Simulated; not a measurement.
# Relaxation around S on the P site in GaP

S on the P site in GaP, a crystal with space group F4̄3m: neutral, in a supercell of 54 atoms whose total spin moment was set to 1 μB. The atoms were relaxed with r²SCAN.

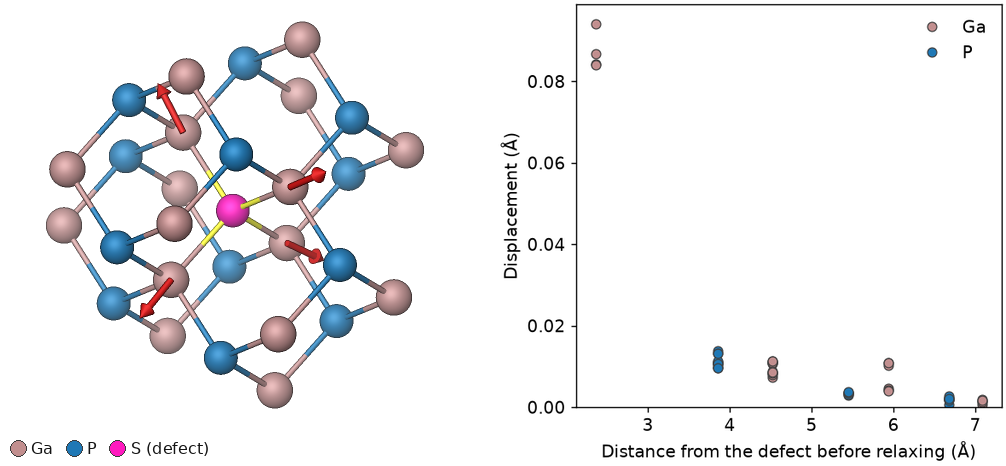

Left: the surroundings of the defect before relaxing, with arrows 16 times as long as the displacements. Right: how far each other atom moves.

The nearest neighbours of the S atom are four Ga. Their distance from it grows from 2.36 to 2.45 Å on average. The largest displacement of another atom is 0.09 Å; beyond 5.8 Å, half the shortest distance between a defect and its periodic image, no atom moves by more than 0.02 Å.

Run time: 17 min on 8 threads of Intel Xeon Platinum 8175M at 2.50GHz (Skylake/Cascade Lake), shared host (relaxation of atoms, r2SCAN, spin-polarised, Ga27P26S, 54 atoms, k-mesh 2×2×2, cutoff 500 eV).
